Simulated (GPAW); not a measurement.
## InP: optical spectrum from first principles

Aim: the dielectric function of InP, and the optical constants that follow from it. The cell comes from an older database entry, whose edges can differ from later determinations, mostly by under a per cent.

Calculated with GPAW 26.7.0; DFT, PBE, plane-wave PAW (GPAW data sets), scalar-relativistic, RPA, optical limit.

The database entry behind the starting cell differs from later determinations by our own check (0.1 to 0.3 % short, probably kX units), so it need not match the best structure at ambient conditions.

**1. Set-up**

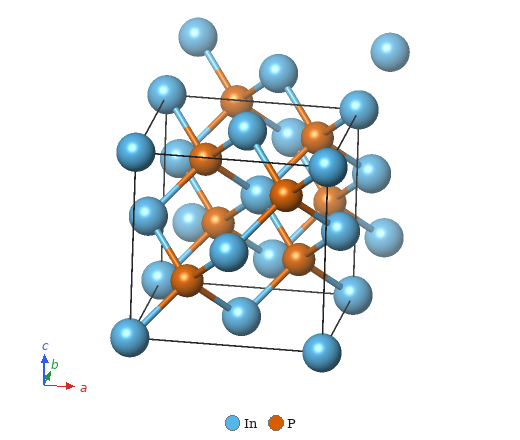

The starting structure, seen slightly off an axis (indium blue, phosphorus orange). 1×2×1 cells are drawn. This picture shows the conventional cell, with its axes. Bonds to atoms that aren't drawn are left out. Some periodic images of atoms are drawn too.

Structure file:

```cif
data_structure
_symmetry_space_group_name_H-M 'F-43m'
_symmetry_Int_Tables_number 216
_cell_length_a 5.8610
_cell_length_b 5.8610
_cell_length_c 5.8610
_cell_angle_alpha 90.000
_cell_angle_beta 90.000
_cell_angle_gamma 90.000
_cell_volume 201.33
loop_
_atom_site_label
_atom_site_type_symbol
_atom_site_symmetry_multiplicity
_atom_site_Wyckoff_symbol
_atom_site_fract_x
_atom_site_fract_y
_atom_site_fract_z
_atom_site_occupancy
In1 In 4 a 0.00000 0.00000 0.00000 1
P1 P 4 c 0.25000 0.25000 0.25000 1
```

**2. Bands for the response**

The response needs many more empty bands than the density does.

This step: DFT, PBE, plane-wave PAW (GPAW data sets), scalar-relativistic, bands at fixed density (GPAW 26.7.0).

The input, nscf.py:

```python
from ase.dft.bandgap import bandgap
from gpaw import GPAW, FermiDirac

calc = GPAW('gs.gpw').fixed_density(kpts={'size': (12, 12, 12), 'gamma': True}, nbands=44, convergence={'bands': 38},
                                    occupations=FermiDirac(0.001), txt='nscf.txt')
print('gap (eV)', bandgap(calc, output=None)[0])
print('direct gap (eV)', bandgap(calc, direct=True, output=None)[0])
print('top band over the Fermi level (eV)', min(calc.get_eigenvalues(kpt=k)[37] for k in range(len(calc.get_ibz_k_points()))) - calc.get_fermi_level())
calc.write('full.gpw', mode='all')
```

Launch:

```bash
$ OMP_NUM_THREADS=1 python nscf.py
```

Numbers of over 12 decimals in the logs are rounded to 6 here.

What it wrote:

```text
Diagonalizing LCAO Hamiltonian
Converting LCAO to pw mode
convergence criteria:
- Maximum integral of absolute [eigenst]ate change: 4e-08 eV^2 / valence electron
maximum number of iterations: 150

SCF iterations
|iter     |      energy | eigst |  dens |
|iter:   1||             | +3.73 |       |
|iter:   2||             | +2.25 |       |
|iter:   3||             | +1.28 |       |
|iter:   4||             | +0.30 |       |
|iter:   5||             | -0.62 |       |
|iter:   6||             | -1.48 |       |
|iter:   7||             | -2.31 |       |
|iter:   8||             | -3.13 |       |
|iter:   9||             | -3.93 |       |
|iter:  10||             | -4.70 |       |
|iter:  11||             | -5.42 |       |
|iter:  12||             | -6.10 |       |
|iter:  13||             | -6.70 |       |
|iter:  14||             | -7.27 |       |
|iter:  15||             | -7.77c|       |
SCF steps: 15
  __  _  _
 | _ |_)|_||  |
 |__||  | ||/\| - 26.7.0

Versions:
  Python: 3.12.14
  ASE:    3.29.0
  Numpy:  2.5.5
  Scipy:  1.18.1
  Libxc:  7.0.0

Input parameters:
  mode=PW(ecut=550.0),
  convergence={'bands': 38},
  gpts=array([24, 24, 24]),
  kpts=MonkhorstPack(size=(12, 12, 12), gamma=True),
  maxiter=150,
  nbands=44,
  occupations=Occupations(name='fermi-dirac', width=0.001, fixmagmom=False),
  parallel={},
  xc=XC(name='PBE')

--- standard output ---
gap (eV) 0.710206
direct gap (eV) 0.710206
top band over the Fermi level (eV) 31.822789
```

Run time: 2.1 min. Hardware: 1 thread of Arm Neoverse V1, shared host; peak memory 0.25 GiB.

Read-outs, printed or worked out from the files:

| Property | Result |
| --- | --- |
| gap on the k-mesh | 0.7102 eV |
| direct gap on the mesh | 0.7102 eV |

**3. Dielectric function, RPA**

Transitions between filled and empty bands, summed over the zone, give the optical response, so mesh, band count and broadening shape it.

The induced potential is part of this response.

This step: DFT, PBE, plane-wave PAW (GPAW data sets), scalar-relativistic, RPA, optical limit (GPAW 26.7.0).

The input, df.py:

```python
from gpaw.response.df import DielectricFunction

df = DielectricFunction('full.gpw', frequencies={'type': 'nonlinear', 'domega0': 0.03, 'omega2': 8},
                        ecut=70,
                        eta=0.12,
                        nbands=38,
                        txt='df.txt')
for direction in ['x']:
    df.get_dielectric_function(xc='RPA', direction=direction, filename=f'df_{direction}.csv')
```

Launch:

```bash
$ OMP_NUM_THREADS=1 python df.py
```

What it wrote:

```text
Using integrator: PointIntegrator
NonLinearFrequencyDescriptor(from 0.000 to 49.845 eV, 465 points)
Nonperiodic BCs:  [False False False]
Using integrator: PointIntegrator
NonLinearFrequencyDescriptor(from 0.000 to 49.845 eV, 465 points)
Nonperiodic BCs:  [False False False]

Calculating chi0 body with:
    Ground state adapter containing:
    Number of spins: 1
    Number of kpoints: 1728
    Number of irreducible kpoints: 72
    Number of completely occupied states: 9
    Number of partially occupied states: 9

    Linear response parametrization:
    q_c: [0.0, 0.0, 0.0]
    Number of frequency points: 465
    Planewave cutoff: 70.0
    Number of bands: 38
    Number of planewaves: 59
    Broadening (eta): 0.12

Integrating chi0 body.

Symmetries of q_c:
    Direct symmetries (Uq -> q): 24
    Indirect symmetries (TUq -> q): 24
In total 48 allowed symmetries.

72 groups of equivalent kpoints. 95.833333% reduction.

Integral kind: spectral function

Calculating chi0 optical extensions with:
    Ground state adapter containing:
    Number of spins: 1
    Number of kpoints: 1728
    Number of irreducible kpoints: 72
    Number of completely occupied states: 9
    Number of partially occupied states: 9

    Linear response parametrization:
    Number of frequency points: 465
    Planewave cutoff: 70.0
    Number of bands: 38
    Number of planewaves: 59
    Broadening (eta): 0.12
Integrating chi0 head and wings.

Symmetries of q_c:
    Direct symmetries (Uq -> q): 24
    Indirect symmetries (TUq -> q): 24
In total 48 allowed symmetries.

72 groups of equivalent kpoints. 95.833333% reduction.

Integral kind: spectral function wings
```

The job ended after 17 s (1 thread; peak memory 0.3 GiB).

This step gave:

```
electronic dielectric constant ε∞, mean over x, y and z (by symmetry where fewer were run) : 11.00
```

The Im ε, E ∥ x has structure finer than the step of the table below, so its rows give means over 0.5 eV, whole bins alone (the curve runs from 0 to 14.0 eV). Peaks (eV: height): 0.72: 3.41, 2.47: 10.1, 3.10: 11.1, 4.29: 16.9.

Sum at mesh points, not converged in k; values under the direct gap are tails of Lorentzian lines. Table of Im ε, E ∥ x by photon energy; means over each step:

| photon energy (eV) | Im ε, E ∥ x |
| --- | --- |
| 0.5 | 1.38 |
| 1.0 | 1.32 |
| 1.5 | 2.56 |
| 2.0 | 3.91 |
| 2.5 | 8.02 |
| 3.0 | 9.01 |
| 3.5 | 8.19 |
| 4.0 | 12.5 |
| 4.5 | 14.9 |
| 5.0 | 11.2 |
| 5.5 | 7.38 |
| 6.0 | 6.91 |
| 6.5 | 5.91 |
| 7.0 | 3.83 |
| 7.5 | 3.01 |
| 8.0 | 2.60 |
| 8.5 | 2.30 |
| 9.0 | 1.70 |
| 9.5 | 1.45 |
| 10.0 | 1.44 |
| 10.5 | 1.08 |
| 11.0 | 0.852 |
| 11.5 | 0.736 |
| 12.0 | 0.593 |
| 12.5 | 0.524 |
| 13.0 | 0.561 |
| 13.5 | 0.467 |

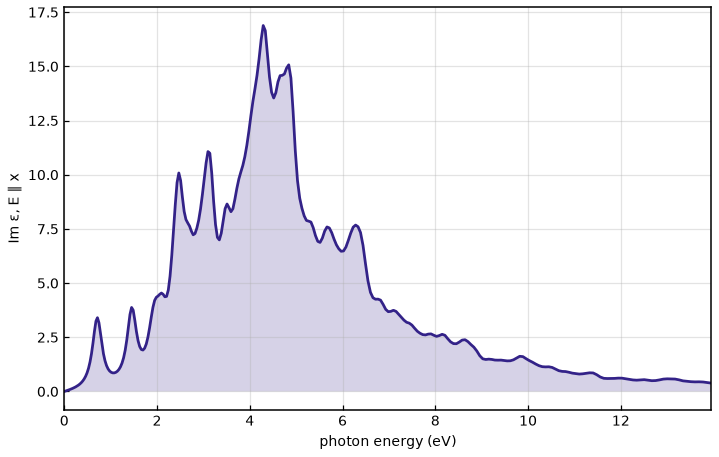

Im ε, E ∥ x, plotted against photon energy.

The reflectivity at normal incidence, E ∥ x has structure finer than the step of the table below, so its rows give means over 1 eV, whole bins alone (the curve runs from 0 to 14.0 eV). Peaks (eV: height): 2.4: 38.4, 3.1: 38.2, 5.0: 55.9, 6.5: 56.6, 9.0: 52.7, 10.7: 47.4, 11.6: 48.0.

Sum at mesh points, not converged in k. The reflectivity at normal incidence, E ∥ x by photon energy; means over each step:

| photon energy (eV) | reflectivity at normal incidence, E ∥ x (%) |
| --- | --- |
| 1 | 29.3 |
| 2 | 33.0 |
| 3 | 34.4 |
| 4 | 40.5 |
| 5 | 49.0 |
| 6 | 44.8 |
| 7 | 50.8 |
| 8 | 45.9 |
| 9 | 47.0 |
| 10 | 42.8 |
| 11 | 44.4 |
| 12 | 41.1 |
| 13 | 30.1 |

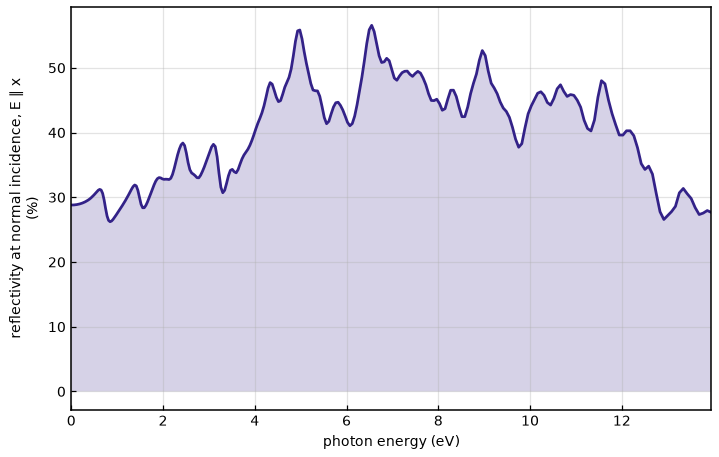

Reflectivity at normal incidence, E ∥ x, plotted against photon energy.

The Im ε, E ∥ x has structure finer than the step of the table below, so its rows give means over 1 eV, whole bins alone (the curve runs from 0 to 14.0 eV). Peaks (eV: height): without local fields 2.5: 11.0, 3.1: 12.3, 4.3: 21.5; with local fields 0.7: 3.41, 2.5: 10.1, 3.1: 11.1, 4.3: 16.9.

Sum at mesh points, not converged in k; values under the direct gap are tails of Lorentzian lines. The Im ε, E ∥ x by photon energy; means over each step:

| photon energy (eV) | without local fields | with local fields |
| --- | --- | --- |
| 1 | 1.97 | 1.92 |
| 2 | 4.90 | 4.50 |
| 3 | 9.35 | 8.47 |
| 4 | 15.5 | 12.3 |
| 5 | 12.8 | 11.0 |
| 6 | 8.20 | 7.07 |
| 7 | 3.86 | 3.89 |
| 8 | 2.57 | 2.57 |
| 9 | 1.64 | 1.79 |
| 10 | 1.21 | 1.37 |
| 11 | 0.736 | 0.886 |
| 12 | 0.524 | 0.590 |
| 13 | 0.428 | 0.531 |

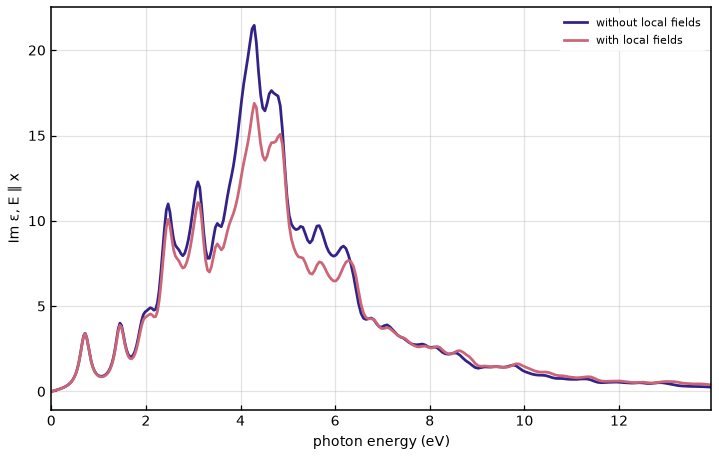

Im ε, E ∥ x, plotted against photon energy.

Sum at mesh points, not converged in k; values under the direct gap are tails of Lorentzian lines. Loss function −Im 1/ε at q → 0, E ∥ x against energy loss; read off at these points:

| energy loss (eV) | loss function −Im 1/ε at q → 0, E ∥ x |
| --- | --- |
| 0 | 0 |
| 1 | 0.00862 |
| 2 | 0.0254 |
| 3 | 0.0469 |
| 4 | 0.0513 |
| 5 | 0.0774 |
| 6 | 0.144 |
| 7 | 0.171 |
| 8 | 0.250 |
| 9 | 0.270 |
| 10 | 0.389 |
| 11 | 0.589 |
| 12 | 0.999 |
| 13 | 1.55 |

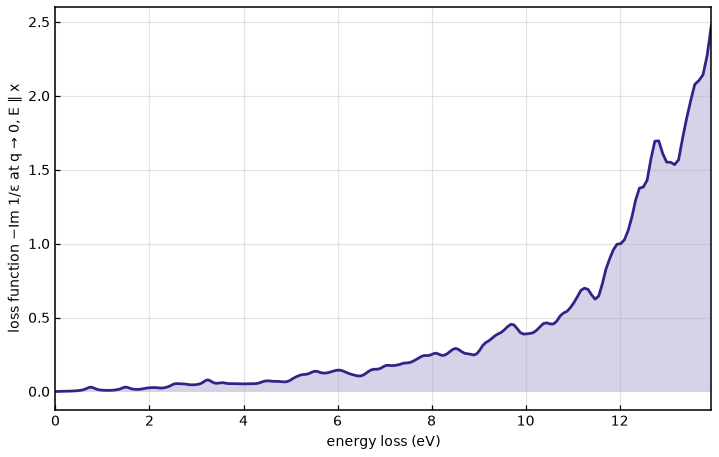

Loss function −Im 1/ε at q → 0, E ∥ x, plotted against energy loss.

From ε follow the optical constants at some laser and lamp lines:

| wavelength (nm) | n | k | R (%) | 1/α |
| --- | --- | --- | --- | --- |
| 1064 | 3.36 | 0.147 | 29.3 | 577 nm |
| 800 | 3.22 | 0.443 | 28.5 | 144 nm |
| 633 | 3.59 | 0.591 | 33.0 | 85 nm |
| 532 | 3.89 | 0.856 | 36.9 | 49 nm |
| 365 | 3.18 | 1.176 | 32.5 | 25 nm |
| 308 | 3.54 | 1.803 | 40.6 | 14 nm |
| 248 | 1.83 | 2.894 | 55.3 | 6.8 nm |

Below the direct gap, k and the depth come from the tails of the Lorentzian lines, not from transitions.

Rows near the edge hang on the gap, which this functional as a rule makes too small, and phonon-assisted absorption is left out.

**4. What came out**

```
electronic dielectric constant ε∞, mean over x, y and z (by symmetry where fewer were run) (RPA) : 11.0
```

At this level (PBE, RPA) InP has ε∞ = 11.0 and n = 3.08 at 1550 nm. On the mesh the gap is 0.71 eV and the least direct gap 0.71 eV. Local fields change the static value along x from 12.13 to 11.00 (-9 %). Excitons and phonon-assisted transitions are missing; PBE gaps are as a rule too small, which pulls the onset down and ε∞ up. Spin-orbit coupling is left out although heavy atoms are present. The sum runs over mesh points 0.15 Å⁻¹ apart with no interpolation, so peaks are partly noise of the mesh; over so small a direct gap single mesh points weigh heavily, so ε∞, n and their changes from run to run can be far off.

[Machine, clock and banner lines and Python warnings are left out of the logs.]

[Logs are printed without paths, hosts, clocks, repeated set-up lines and the standing remarks that a program may print on its own settings, such as how far it seeks lower states.]

[Hosts, paths, dates, database ids (printed as entryN), source tags and the programs' standing remarks are cut or masked in the printed files.]
